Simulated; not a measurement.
# I on the S site in K₂S: how the atoms around it move

I on the S site in K₂S, a crystal with space group Fm3̄m: neutral, in a supercell of 54 atoms whose total spin moment was set to 1 μB. The atoms were relaxed with PBEsol.

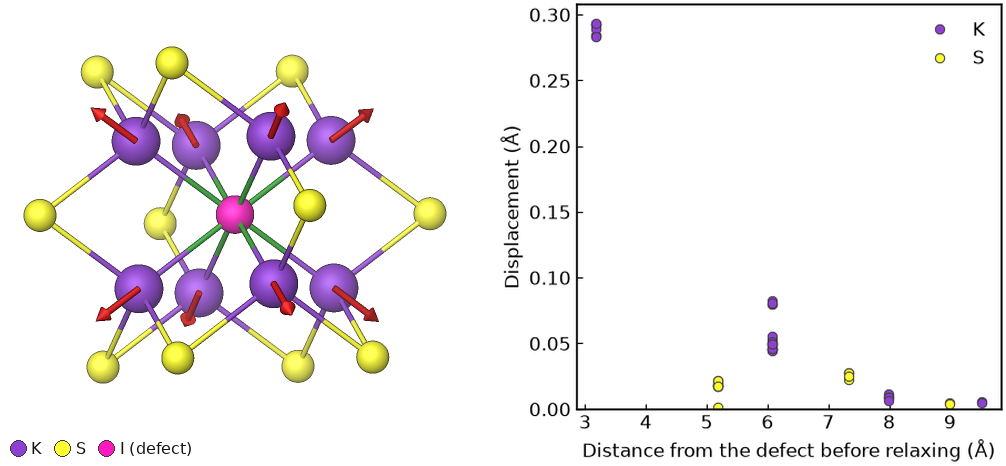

Left: the surroundings of the defect before relaxing, with arrows 5 times as long as the displacements. Right: how far each other atom moves.

The nearest neighbours of the I atom are eight K. Their distance from it grows from 3.18 to 3.46 Å on average. The largest displacement of another atom is 0.29 Å; beyond 5.2 Å, half the shortest distance between a defect and its periodic image, no atom moves by more than 0.09 Å.

Measured cost: 2.3 min on 4 threads of Intel Xeon Platinum 8175M at 2.50GHz (Skylake/Cascade Lake), shared host (relaxation of atoms, PBEsol, spin-polarised, K36S17I, 54 atoms, k-mesh 1×1×1, cutoff 420 eV).
